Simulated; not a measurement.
**Field-gradient calculation, with input and output: CdSe**

CdSe (4 atoms in the cell), computed with DFT, r2SCAN, plane-wave PAW, default files, scalar-relativistic, frozen cores, no spin polarisation.

It belongs to a series of runs on one base structure; here: functional r2SCAN at the relaxed positions. Figures and captions count atoms from 1; the log counts them from 0 in places.

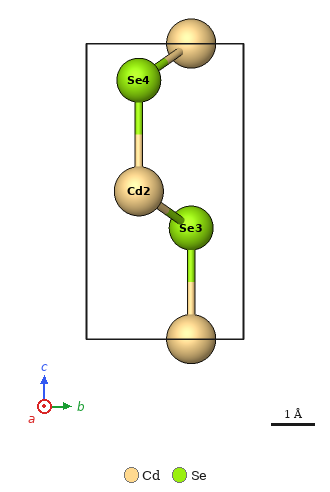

Figure 1. The structure as given in the input (ball-and-stick view of the cell of the calculation, along the a axis; atoms are numbered from 1 in the order of the input).

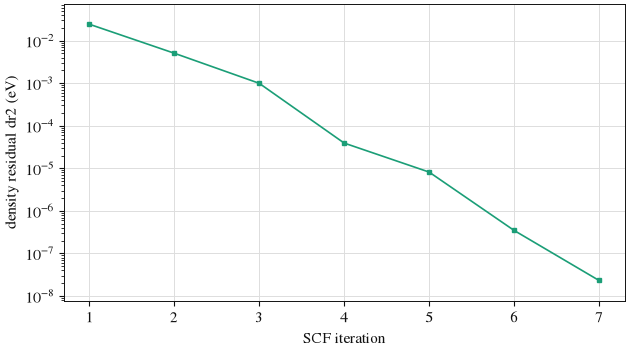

Figure 2. Convergence of the self-consistent field: density residual dr2 against the SCF iteration. The residual falls at every step.

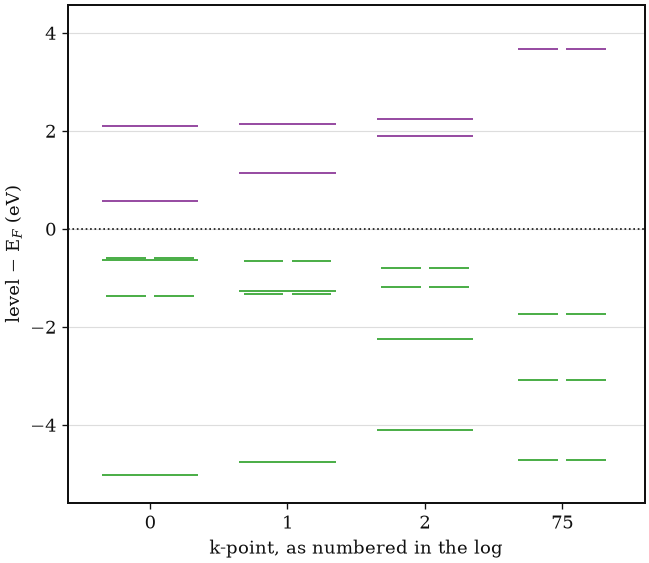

Figure 3. Kohn–Sham levels near the Fermi level (dotted) at the few k-points that the log prints; levels within 0.02 eV of each other stand side by side. Among these points the highest filled and lowest empty levels are 1.17 eV apart, which is the gap on the mesh.

These pictures come from the run below.

Input:
```yaml
crystal:
  lattice:
    - [4.299, 0.0, 0.0]
    - [-2.1495, 3.7230432109, 0.0]
    - [0.0, 0.0, 7.01]
  atoms:
    - { symbol: Cd, position: [0.3333333333, 0.6666666667, 0.0004794864] }
    - { symbol: Cd, position: [0.6666666667, 0.3333333333, 0.5004794864] }
    - { symbol: Se, position: [0.3333333333, 0.6666666667, 0.3763105136] }
    - { symbol: Se, position: [0.6666666667, 0.3333333333, 0.8763105136] }
kpoints:
  mp_grid: { grid: [12, 12, 6] }
scf:
  occupations: { method: fermi_dirac, width: 0.02 }
hamiltonian:
  xc: r2scan
  pseudopotentials: { kind: paw, frozen_core: stored }
output:
  forces: true
  stress: true
  populations: true
  efg: {}
```

Launched with:
```bash
dft run input.yaml --threads 1 --pin off --max-ram 3072MiB --backend cpu --events-out ev --progress --plain --runs-dir out
```

What the program printed:
```
Cd: output.efg is read without spin–orbit coupling, which moves field gradients at and beside such atoms by some per cent and up to a factor of two; PAW files take it under magnetization.noncollinear and magnetization.spin_orbit
Engine: dft, x86_64-unknown-linux-gnu
Pseudopotentials: kind: paw
Pseudopotential: Cd, paw, valence charge 20, recommended cutoff 500 eV (meta_gga), Cd.paw
Pseudopotential: Se, paw, valence charge 16, recommended cutoff 500 eV (meta_gga), Se.paw
Functional definition: r2SCAN
  parameter k0 = 0.174
  parameter k1 = 0.065
  parameter a1 = 4.9479
  exchange = r2scan_x(k0 = k0, k1 = k1, a1 = a1)
  correlation = r2scan_c
Crystal: 4 atoms, lattice volume = 112.198 Å³
Basis set: ecut = 500 eV, 2851 PW (Γ), exchange–correlation on 128×128×216 points (64 copies of the dense FFT grid, shifted against one another)
Bands: 44, of which v1, the nominal top of the filled ones, is band 36 counted from 1 (35 counted from 0)
Symmetry: 12 space group operations
Space group: P63mc (ITA 186), of the structure as read, at distance tolerance 4.8e-5 Å
k-points: 76 of 864 (time reversal used)
Non-local potential: Cd, projectors of the file, l = 0: 3, l = 1: 2, l = 2: 2, l = 3: 1
Non-local potential: Se, projectors of the file, l = 0: 2, l = 1: 2, l = 2: 3, l = 3: 1
PAW form: soft (Blöchl's): semilocal exchange-correlation on the pseudo side does not see the compensation charge
PAW frozen core: Cd, as the file was generated: the input asks for it (`frozen_core: stored`)
PAW frozen core: Se, as the file was generated: the input asks for it (`frozen_core: stored`)
PAW one-centre angular grid: Cd, 590 points (default); XC on 160 Gauss nodes
PAW one-centre angular grid: Se, 590 points (default); XC on 160 Gauss nodes
Initial density: superposition of atomic densities (neutral atoms: chi_scale 0, normalization atom), corrected by the library's trained network
Initial wavefunctions: pseudopotential atomic-orbital guess
Functional: x = r2scan, c = r2scan; τ floored in thin density (d = 2e-4 eV/Å³)
SCF iter   1: F=—  HF=-27495.646264 eV  |F-HF|=—  |Δ(HF+E_count)|=         —  Δρ=5.59e-3  dr2=2.44e-2  dr2_τ=3.00e-2  ethr=1.77e-3  ⟨swp⟩=6.6  Hψ=12572  notcnv=0  defer=1
preconditioner: auto → Resta (q_TF=auto, 2.534 Å⁻¹)  ε∞=3.7  [insulator: Δε(μ)=1.180 eV  Ē_g=12.876 eV  σ=0.020 eV  W_gap=1.00  n_scr=34 (ndim 8)  ℏωp=21.0 eV  f_vac=0.201  D(μ)=0.00/eV (n_scr^D=0)  ε∞_Penn≈3.7]
SCF iter   2: F=—  HF=-27495.658477 eV  |F-HF|=—  |Δ(HF+E_count)|=   1.22e-2  Δρ=2.91e-3  dr2=5.08e-3  dr2_τ=1.11e-3  ethr=3.39e-5  ⟨swp⟩=2.9  Hψ=6671  notcnv=0  defer=220
SCF iter   3: F=—  HF=-27495.660356 eV  |F-HF|=—  |Δ(HF+E_count)|=   1.88e-3  Δρ=1.15e-3  dr2=9.97e-4  dr2_τ=9.39e-5  ethr=7.06e-6  ⟨swp⟩=2.1  Hψ=4084  notcnv=0  defer=220
SCF iter   4: F=—  HF=-27495.660817 eV  |F-HF|=—  |Δ(HF+E_count)|=   4.61e-4  Δρ=1.98e-4  dr2=3.93e-5  dr2_τ=3.30e-6  ethr=1.38e-6  ⟨swp⟩=2.0  Hψ=4879  notcnv=0  defer=220
SCF iter   5: F=—  HF=-27495.660855 eV  |F-HF|=—  |Δ(HF+E_count)|=   3.82e-5  Δρ=7.51e-5  dr2=8.18e-6  dr2_τ=1.75e-7  ethr=5.46e-8  ⟨swp⟩=2.0  Hψ=5291  notcnv=0  defer=220
SCF iter   6: F=—  HF=-27495.660859 eV  |F-HF|=—  |Δ(HF+E_count)|=   4.61e-6  Δρ=1.90e-5  dr2=3.48e-7  dr2_τ=1.31e-8  ethr=1.14e-8  ⟨swp⟩=2.0  Hψ=4492  notcnv=0  defer=220
SCF iter   7: F=-27495.660860 eV  HF=-27495.660860 eV  |F-HF|=1.50e-8  |Δ(HF+E_count)|=   1.76e-7  Δρ=4.07e-6  dr2=2.32e-8  dr2_τ=4.84e-10  ethr=1.39e-10  ⟨swp⟩=8.9  Hψ=14296  notcnv=0
SCF 1 converged in 7 iterations: F = -27495.660860 eV  dr2 = 2.32e-8
  greatest PAW one-centre occupation: 1.001 electrons in one spin orbital (limit 2), on the Cd atom at site 1 (counted from 0), in its partial waves of l = 1
SCF converged after 7 iterations
Free energy (F): -27495.660860 eV
Harris-Foulkes:  -27495.660860 eV  (|F-HF|=1.50e-8)
Internal energy: -27495.660860 eV  (E = F + TS)
E sigma→0 (E₀):  -27495.660860 eV
Fermi energy:    7.815205 eV
--- Per-component energies (eV) ---
  E_band       = -1855.226900
  E_kinetic    = 1249.559389
  E_local      = -12771.444873  (includes V_loc(G=0)·N_el)
  E_nonlocal   = -1126.848344
  E_hartree    = 6079.628368
  E_xc         = -533.831347
  E_vxc        = -704.062035  (∫ρ·V_xc dr)
  E_paw        = -12061.704492  (= ΣΔE_a)
  E_vpaw       = -706.738085  (= ΣTr[D̂ρ^β])
  E_aug_tail   = -0.000412  (compensation charges beyond the density's cutoff)
  E_vtau       = 45.042277  (kinetic-family band-sum trace: ∫τ·v_τ [+ j·A + Jᵃ·Aᵃ] dr)
  E_ewald      = -8331.019149
  E_smearing   = -0.000000  (= −TS)
  E_closure    = 0.000000  (closes the sum)
  Σ components = -27495.660860   (vs F -27495.660860, Δ=0.00e0)
--- Forces (eV/Å), atoms counted from 1 ---
  atom   1  Cd    -0.00000000    -0.00000000    -0.00122126
  atom   2  Cd    -0.00000000     0.00000000    -0.00122126
  atom   3  Se     0.00000000    -0.00000000     0.00120400
  atom   4  Se     0.00000000     0.00000000     0.00120400
  max |Σ_I F_I| component: 3.45e-5 eV/Å
--- Stress (GPa, compression-positive) ---
        1.545789       0.000000       0.000000
       -0.000000       1.545789       0.000000
        0.000000       0.000000       1.590020
  P = ⅓ Tr σ = 1.5605 GPa (15.605 kbar)
--- PAW observables at the nuclei: V_zz in 10²¹ V/m², potentials from the cell's mean, atoms counted from 1 ---
  atom   1  Cd V_zz =    +0.201870   η = 0.0000   by run symmetry: allowed
            electrostatic potential = -7704.133196 V   contact ρ = none
  atom   2  Cd V_zz =    +0.201870   η = 0.0000   by run symmetry: allowed
            electrostatic potential = -7704.133196 V   contact ρ = none
  atom   3  Se V_zz =    +0.158975   η = 0.0000   by run symmetry: allowed
            electrostatic potential = -4710.528932 V   contact ρ = none
  atom   4  Se V_zz =    +0.158975   η = 0.0000   by run symmetry: allowed
            electrostatic potential = -4710.528932 V   contact ρ = none
--- Band table (eV; the first three rows and the last of 76) ---
  k-point 0: bands = ["-97.2004", "-97.2004", "-57.3584", "-57.3583", "-57.3583", "-57.3583", "-57.3583", "-57.3581", "-40.2205", "-40.2204", "-40.2198", "-40.2198", "-40.2198", "-40.2198", "-40.2152", "-40.2152", "-40.2151", "-40.2151", "-5.8088", "-5.4201", "-0.9798", "-0.9729", "-0.9729", "-0.8994", "-0.8994", "-0.6183", "-0.6183", "-0.5557", "-0.5557", "-0.2704", "2.7939", "6.4440", "6.4440", "7.1713", "7.2185", "7.2185", "8.3907", "9.9031", "13.6198", "13.6198", "13.9251", "14.8160", "14.8160", "15.3698"]
  k-point 1: bands = ["-97.2004", "-97.2004", "-57.3584", "-57.3583", "-57.3583", "-57.3583", "-57.3583", "-57.3581", "-40.2204", "-40.2204", "-40.2198", "-40.2198", "-40.2198", "-40.2198", "-40.2152", "-40.2152", "-40.2152", "-40.2152", "-5.7826", "-5.4457", "-0.9691", "-0.9691", "-0.9599", "-0.9055", "-0.9055", "-0.6132", "-0.6132", "-0.5589", "-0.5589", "-0.3700", "3.0496", "6.4921", "6.4921", "6.5516", "7.1623", "7.1623", "8.9626", "9.9493", "13.6537", "13.6537", "13.6621", "14.6645", "14.6645", "15.0176"]
  k-point 2: bands = ["-97.2004", "-97.2004", "-57.3583", "-57.3583", "-57.3583", "-57.3583", "-57.3583", "-57.3582", "-40.2204", "-40.2204", "-40.2198", "-40.2198", "-40.2198", "-40.2198", "-40.2152", "-40.2152", "-40.2152", "-40.2152", "-5.7109", "-5.5160", "-0.9579", "-0.9579", "-0.9212", "-0.9212", "-0.8936", "-0.5999", "-0.5999", "-0.5767", "-0.5685", "-0.5685", "3.7065", "5.5700", "6.6259", "6.6259", "7.0122", "7.0122", "9.7092", "10.0546", "13.3333", "13.7752", "13.7752", "14.2440", "14.3350", "14.3350"]
  k-point 75: bands = ["-97.2004", "-97.2004", "-57.3585", "-57.3585", "-57.3585", "-57.3585", "-57.3582", "-57.3582", "-40.2204", "-40.2204", "-40.2198", "-40.2198", "-40.2198", "-40.2198", "-40.2152", "-40.2152", "-40.2152", "-40.2152", "-5.3282", "-5.3282", "-0.8171", "-0.8171", "-0.8054", "-0.8054", "-0.6163", "-0.6163", "-0.6076", "-0.6076", "-0.1413", "-0.1413", "3.1010", "3.1010", "4.7328", "4.7328", "6.0755", "6.0755", "11.4760", "11.4760", "13.3484", "13.3484", "13.9925", "13.9925", "16.5564", "16.5564"]
--- Löwdin populations: 4 sites ---
  site symbol       q [e]
     0     Cd     18.7244
     1     Cd     18.7244
     2     Se     17.0981
     3     Se     17.0981
  spilling = 0.004930 (of n_electrons = 72.000000)
```

File populations.tsv:
```
# site	symbol	l	j	q
# orbitals = lowdin
# n_electrons = 72.000000
# spilling = 0.004930
0	Cd	0_4S	-	1.996928
0	Cd	0_5S	-	0.744555
0	Cd	1_4P	-	5.999211
0	Cd	2_4D	-	9.983713
1	Cd	0_4S	-	1.996928
1	Cd	0_5S	-	0.744555
1	Cd	1_4P	-	5.999211
1	Cd	2_4D	-	9.983713
2	Se	0_4S	-	1.894292
2	Se	1_4P	-	5.203958
2	Se	2_3D	-	9.999873
3	Se	0_4S	-	1.894292
3	Se	1_4P	-	5.203958
3	Se	2_3D	-	9.999873
```

Key numbers:

| quantity | value |
| --- | --- |
| outcome | converged |
| space group (tolerance 0.01 Å) | P6₃mc (186) |
| electrons treated | 72 |
| free energy | −27495.6609 eV |
| Fermi energy | 7.815 eV |
| gap on the k-point mesh | 1.17 eV |
| pressure | 1.56 GPa |
| field gradient V_zz (10²¹ V/m²) | Cd 0.20, Cd 0.20, Se 0.16, Se 0.16 |
| largest force (length of the vector), held atoms and coordinates included | 0.001 eV/Å |
| hardware | 1 thread of Intel Xeon @ 2.50GHz (Skylake/Cascade Lake), 189 GiB of memory available, shared host |
| wall time | 2.4 min |
| peak memory | 0.74 GiB |

Remarks:

Warnings of the run: the field gradients leave out spin–orbit coupling.
